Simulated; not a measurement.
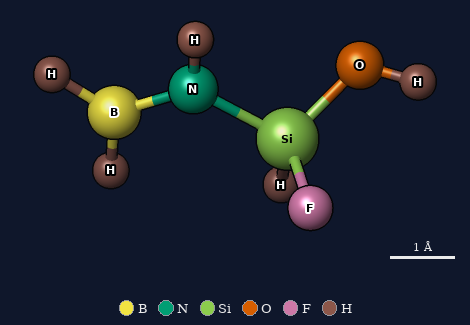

Figure 1. The structure as given in the input (ball-and-stick view, seen at a tilt).

# BSiNH₅OF: molecular dynamics (part 1 of 2)

- system: BSiNH₅OF
- method: RKS BLYP-d3bj/def2-SVP

The geometry comes from this level: PBE0-D4/def2-TZVP.

The program's output
```
Functional definition: BLYP
  name "BLYP"
  cite "Becke, Phys. Rev. A 38, 3098 (1988) doi:10.1103/PhysRevA.38.3098"
  cite "Lee, Yang & Parr, Phys. Rev. B 37, 785 (1988) doi:10.1103/PhysRevB.37.785"
  parameter beta = 0.0042
  parameter a = 0.04918
  parameter b = 0.132
  parameter c = 0.2533
  parameter d = 0.349
  exchange = b88_x(beta = beta)
  correlation = lyp_c(a = a, b = b, c = c, d = d)
1103 factors; their error is unknown
mean field evaluation 1: about -14870.4119 eV, gradient 8.5e1 eV
mean field evaluation 2: about -14830.0723 eV, gradient 1.6e2 eV
mean field evaluation 4: about -14883.6786 eV, gradient 1.2e1 eV
mean field evaluation 8: about -14883.8610 eV, gradient 1.7e-1 eV
mean field evaluation 16: about -14883.8610 eV, gradient 5.9e-5 eV
mean field -14883.86102467 eV, -546.9718040133 hartree, gradient 5.9e-5 eV, S^2 0.000000; 0 other end points of the search recorded, 0 dependent functions left out
the calculation of the forces begins
reference -14883.86136083 eV, -546.9718163670 hartree; 24, 24 occupied and 75, 75 virtual orbitals, 1103 factors
md step     0: t =     0.00 fs  T =  1350.0 K  F+E_penalty+E_count = -14884.26067429 eV  E_kin = 1.745010 eV  (27 SCF iters)
these checks for a lower state are left out or cut short: starts, cluster_reference, orbital_swaps, neighbouring_geometries, increment
1103 factors; their error is unknown
mean field -14883.85898980 eV, -546.9717292330 hartree, gradient 2.6e-5 eV, S^2 0.000000; 0 other end points of the search recorded, 0 dependent functions left out
[... from here on the field's lines of each further geometry are left out, up to the last ...]
md step     1: t =     0.50 fs  T =  1426.3 K  F+E_penalty+E_count = -14884.25896407 eV  E_kin = 1.843573 eV  (30 SCF iters, 3 dispersion substeps)
md step     2: t =     1.00 fs  T =  1366.2 K  F+E_penalty+E_count = -14884.22756211 eV  E_kin = 1.766009 eV  (30 SCF iters, 3 dispersion substeps)
md step     3: t =     1.50 fs  T =  1385.7 K  F+E_penalty+E_count = -14884.16385192 eV  E_kin = 1.791093 eV  (29 SCF iters, 3 dispersion substeps)
md step     4: t =     2.00 fs  T =  1286.3 K  F+E_penalty+E_count = -14884.07580686 eV  E_kin = 1.662659 eV  (31 SCF iters, 3 dispersion substeps)
md step     5: t =     2.50 fs  T =  1190.1 K  F+E_penalty+E_count = -14883.97789879 eV  E_kin = 1.538329 eV  (31 SCF iters, 3 dispersion substeps)
md step     6: t =     3.00 fs  T =  1164.9 K  F+E_penalty+E_count = -14883.88638197 eV  E_kin = 1.505767 eV  (31 SCF iters, 3 dispersion substeps)
md step     7: t =     3.50 fs  T =  1119.8 K  F+E_penalty+E_count = -14883.81507951 eV  E_kin = 1.447470 eV  (30 SCF iters, 3 dispersion substeps)
md step     8: t =     4.00 fs  T =  1145.9 K  F+E_penalty+E_count = -14883.76989842 eV  E_kin = 1.481254 eV  (31 SCF iters, 3 dispersion substeps)
md step     9: t =     4.50 fs  T =  1102.2 K  F+E_penalty+E_count = -14883.74393155 eV  E_kin = 1.424707 eV  (31 SCF iters, 3 dispersion substeps)
md step    10: t =     5.00 fs  T =  1070.2 K  F+E_penalty+E_count = -14883.73105698 eV  E_kin = 1.383359 eV  (31 SCF iters, 3 dispersion substeps)
md step    11: t =     5.50 fs  T =  1015.9 K  F+E_penalty+E_count = -14883.72904117 eV  E_kin = 1.313170 eV  (31 SCF iters, 3 dispersion substeps)
md step    12: t =     6.00 fs  T =   977.4 K  F+E_penalty+E_count = -14883.72999861 eV  E_kin = 1.263354 eV  (30 SCF iters, 3 dispersion substeps)
md step    13: t =     6.50 fs  T =   985.6 K  F+E_penalty+E_count = -14883.72374051 eV  E_kin = 1.273974 eV  (30 SCF iters, 3 dispersion substeps)
md step    14: t =     7.00 fs  T =   921.2 K  F+E_penalty+E_count = -14883.70300974 eV  E_kin = 1.190766 eV  (30 SCF iters, 3 dispersion substeps)
md step    15: t =     7.50 fs  T =   872.5 K  F+E_penalty+E_count = -14883.67359748 eV  E_kin = 1.127831 eV  (31 SCF iters, 3 dispersion substeps)
md step    16: t =     8.00 fs  T =   857.5 K  F+E_penalty+E_count = -14883.65154581 eV  E_kin = 1.108440 eV  (31 SCF iters, 3 dispersion substeps)
md step    17: t =     8.50 fs  T =   839.1 K  F+E_penalty+E_count = -14883.64775791 eV  E_kin = 1.084599 eV  (30 SCF iters, 3 dispersion substeps)
md step    18: t =     9.00 fs  T =   883.8 K  F+E_penalty+E_count = -14883.66507399 eV  E_kin = 1.142377 eV  (30 SCF iters, 3 dispersion substeps)
md step    19: t =     9.50 fs  T =   897.4 K  F+E_penalty+E_count = -14883.69793608 eV  E_kin = 1.160001 eV  (29 SCF iters, 3 dispersion substeps)
the calculation of the forces begins
reference -14883.32871887 eV, -546.9522421359 hartree; 24, 24 occupied and 75, 75 virtual orbitals, 1103 factors
1103 factors; their error is unknown
mean field evaluation 192: about -14883.3284 eV, gradient 2.0e-3 eV
mean field -14883.32838039 eV, -546.9522296968 hartree, gradient 2.4e-5 eV, S^2 0.000000; 1 other end points of the search recorded, 0 dependent functions left out
the calculation of the forces begins
reference -14883.32871887 eV, -546.9522421359 hartree; 24, 24 occupied and 75, 75 virtual orbitals, 1103 factors
md step    20: t =    10.00 fs  T =   863.1 K  F+E_penalty+E_count = -14883.73319972 eV  E_kin = 1.115695 eV  (29 SCF iters, 3 dispersion substeps)
```

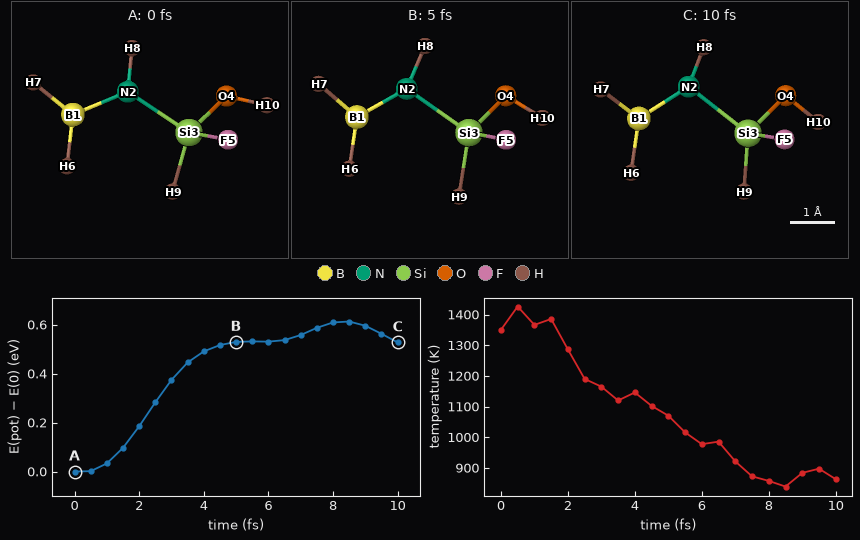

Figure 2. Frames of the molecular dynamics (ball-and-stick, seen at a tilt) above the curves, on which the letters mark them. The trajectory kept here has 21 frames over 10 fs. The temperature starts at 1350 K, ranges from 839 to 1426 K and averages 926 K over the second half. The potential energy ends 0.527 eV above its first value. After an unweighted best fit of the last frame on the first, the root-mean-square displacement is 0.23 Å, and H10 has moved furthest (0.40 Å).

```
Total energy: -14883.73353821 eV, -546.9671189722 hartree
Atom 0 at     0.486885     1.601023     0.493636 Å, force    -0.330709     1.164099     0.648947 eV/Å
Atom 1 at    -0.429517     0.522719     0.578621 Å, force     2.533426    -0.640218    -1.774480 eV/Å
Atom 2 at     0.019081    -0.784593    -0.508519 Å, force    -1.564347     0.687969    -0.226849 eV/Å
Atom 3 at    -0.641678    -2.083597     0.241461 Å, force     0.033838    -1.925842    -0.481136 eV/Å
Atom 4 at    -0.732949    -0.509032    -1.954379 Å, force     0.035926    -0.025893     0.207317 eV/Å
Atom 5 at     1.660781     1.539073     0.005302 Å, force    -1.137714    -0.370262     0.385796 eV/Å
Atom 6 at     0.086034     2.670667     0.948187 Å, force     0.356266    -0.088010    -0.156815 eV/Å
Atom 7 at    -1.420202     0.494128     0.731396 Å, force    -0.886921     0.663039     0.704279 eV/Å
Atom 8 at     1.342585    -1.104661    -0.900369 Å, force     1.541864     0.178339    -0.077775 eV/Å
Atom 9 at    -0.334390    -2.876910    -0.282861 Å, force    -0.581628     0.356779     0.770715 eV/Å
Dipole moment:     0.023105    -0.364214     0.012288 e Å
```

Trajectory as extended XYZ (Å, eV, eV/Å), 21 frames, from step=0 to step=20
```
10
Properties=species:S:1:pos:R:3:forces:R:3 step=0 time_fs=0.0 energy=-14884.26067 temperature=1350.0
B     0.5994    1.6779    0.5826    0.0819   0.1043   0.0342
N    -0.2819    0.5935    0.4696    0.1376   0.3196   0.1277
Si   -0.0353   -0.7782   -0.5341    1.1696   0.0053   0.2630
O    -0.7166   -2.0360    0.2457   -0.3916  -0.3089   1.0196
F    -0.7682   -0.6143   -1.9423   -0.7600   0.2033  -1.4347
H     1.6202    1.6562   -0.0434    0.3353   0.0159  -0.1870
H     0.3246    2.5981    1.2957   -0.0835   0.3149   0.2235
H    -1.1373    0.6213    1.0081   -0.5773   0.0043   0.3604
H     1.3975   -0.9395   -0.8289    0.2450   0.0003  -0.0351
H    -0.9192   -2.8302   -0.2502   -0.1570  -0.6590  -0.3716
10
Properties=species:S:1:pos:R:3:forces:R:3 step=1 time_fs=0.5 energy=-14884.25896 temperature=1426.3
B     0.5936    1.6710    0.5752    0.0026   0.4798   0.2995
N    -0.2862    0.5940    0.4777   -0.4559  -0.1820   0.1246
Si   -0.0351   -0.7788   -0.5337    1.5403   0.1889   0.2379
O    -0.7111   -2.0359    0.2468   -0.4907  -0.5401   0.9218
F    -0.7656   -0.6088   -1.9423   -0.7833   0.1975  -1.4280
H     1.6158    1.6497   -0.0412    0.3996  -0.0232  -0.2348
H     0.3054    2.6000    1.2791   -0.0176   0.2754   0.1555
H    -1.1731    0.6006    0.9913   -0.0115   0.1238   0.1301
H     1.4112   -0.9488   -0.8428   -0.0486   0.0518   0.0518
H    -0.8854   -2.8270   -0.2707   -0.1349  -0.5718  -0.2585
10
Properties=species:S:1:pos:R:3:forces:R:3 step=2 time_fs=1.0 energy=-14884.22756 temperature=1366.2
B     0.5876    1.6642    0.5684   -0.0535   0.8636   0.5247
N    -0.2903    0.5945    0.4851   -1.1745  -0.7162   0.1575
Si   -0.0345   -0.7797   -0.5336    1.8622   0.3698   0.2006
O    -0.7056   -2.0359    0.2480   -0.6017  -0.9198   0.7146
F    -0.7636   -0.6033   -1.9423   -0.7967   0.1905  -1.4063
H     1.6112    1.6448   -0.0393    0.4598  -0.0662  -0.2753
H     0.2863    2.6018    1.2613    0.0419   0.2493   0.1068
H    -1.2113    0.5785    0.9748    0.6661   0.2637  -0.1205
H     1.4245   -0.9589   -0.8576   -0.3094   0.1006   0.1346
H    -0.8510   -2.8258   -0.2930   -0.0942  -0.3352  -0.0367
10
Properties=species:S:1:pos:R:3:forces:R:3 step=3 time_fs=1.5 energy=-14884.16385 temperature=1385.7
B     0.5813    1.6577    0.5617   -0.0922   1.2622   0.7358
N    -0.2944    0.5950    0.4922   -1.8470  -1.2648   0.1277
Si   -0.0336   -0.7804   -0.5335    2.1261   0.5343   0.1479
O    -0.7005   -2.0361    0.2488   -0.6951  -1.3800   0.4270
F    -0.7627   -0.5980   -1.9426   -0.7970   0.1841  -1.3646
H     1.6069    1.6408   -0.0370    0.5128  -0.1088  -0.3088
H     0.2669    2.6042    1.2439    0.1023   0.2143   0.0526
H    -1.2489    0.5571    0.9558    1.2867   0.4174  -0.2946
H     1.4368   -0.9699   -0.8731   -0.5365   0.1490   0.2140
H    -0.8165   -2.8262   -0.3166   -0.0601  -0.0077   0.2629
10
Properties=species:S:1:pos:R:3:forces:R:3 step=4 time_fs=2.0 energy=-14884.07581 temperature=1286.3
B     0.5753    1.6511    0.5549   -0.1126   1.6464   0.9246
N    -0.2987    0.5950    0.4998   -2.4057  -1.7955   0.0186
Si   -0.0326   -0.7813   -0.5333    2.2989   0.6877   0.0968
O    -0.6959   -2.0368    0.2494   -0.7419  -1.7899   0.1403
F    -0.7622   -0.5926   -1.9428   -0.7912   0.1785  -1.3087
H     1.6045    1.6387   -0.0343    0.5423  -0.1543  -0.3300
H     0.2471    2.6047    1.2277    0.1622   0.1890   0.0004
H    -1.2843    0.5384    0.9352    1.8018   0.5672  -0.3820
H     1.4452   -0.9805   -0.8894   -0.6948   0.1899   0.2859
H    -0.7810   -2.8265   -0.3392   -0.0591   0.2811   0.5541
10
Properties=species:S:1:pos:R:3:forces:R:3 step=5 time_fs=2.5 energy=-14883.97790 temperature=1190.1
B     0.5697    1.6442    0.5482   -0.1253   2.0007   1.0949
N    -0.3037    0.5946    0.5078   -2.8270  -2.2887  -0.1565
Si   -0.0314   -0.7820   -0.5331    2.4013   0.8144   0.0684
O    -0.6916   -2.0382    0.2494   -0.7428  -2.0710  -0.0771
F    -0.7615   -0.5871   -1.9429   -0.7881   0.1767  -1.2598
H     1.6026    1.6361   -0.0322    0.5589  -0.1956  -0.3434
H     0.2284    2.6029    1.2141    0.2229   0.1729  -0.0524
H    -1.3156    0.5227    0.9140    2.1894   0.7005  -0.3934
H     1.4505   -0.9910   -0.9056   -0.8010   0.2267   0.3508
H    -0.7464   -2.8267   -0.3566   -0.0884   0.4633   0.7685
10
Properties=species:S:1:pos:R:3:forces:R:3 step=6 time_fs=3.0 energy=-14883.88638 temperature=1164.9
B     0.5639    1.6381    0.5415   -0.1413   2.3027   1.2361
N    -0.3101    0.5944    0.5162   -3.0692  -2.7258  -0.3934
Si   -0.0300   -0.7825   -0.5329    2.4685   0.9154   0.0716
O    -0.6879   -2.0400    0.2491   -0.7072  -2.1871  -0.2013
F    -0.7603   -0.5814   -1.9427   -0.7885   0.1772  -1.2223
H     1.6007    1.6318   -0.0317    0.5547  -0.2291  -0.3418
H     0.2109    2.6018    1.2014    0.2845   0.1550  -0.1086
H    -1.3422    0.5084    0.8910    2.4232   0.8220  -0.3288
H     1.4550   -1.0008   -0.9208   -0.8887   0.2607   0.4126
H    -0.7138   -2.8254   -0.3685   -0.1360   0.5090   0.8758
10
Properties=species:S:1:pos:R:3:forces:R:3 step=7 time_fs=3.5 energy=-14883.81508 temperature=1119.8
B     0.5584    1.6332    0.5354   -0.1538   2.5026   1.3061
N    -0.3175    0.5937    0.5252   -3.1187  -3.0510  -0.6588
Si   -0.0283   -0.7827   -0.5322    2.4781   1.0001   0.0799
O    -0.6846   -2.0422    0.2487   -0.6507  -2.1709  -0.2469
F    -0.7591   -0.5755   -1.9425   -0.7770   0.1756  -1.1685
H     1.6000    1.6276   -0.0334    0.5026  -0.2617  -0.3103
H     0.1959    2.6028    1.1867    0.3324   0.1475  -0.1472
H    -1.3633    0.4948    0.8665    2.5170   0.9320  -0.2076
H     1.4573   -1.0097   -0.9331   -0.9371   0.2883   0.4608
H    -0.6804   -2.8220   -0.3762   -0.1927   0.4375   0.8923
```

The run behind this (10 atoms in its input) took 20 s of wall time on 4 threads of Arm Neoverse V1. The command was `dft run in.yaml --threads 4 --pin off --events-out ev --progress --plain --max-ram 10444MiB`. The host was shared, and the program was a development build.
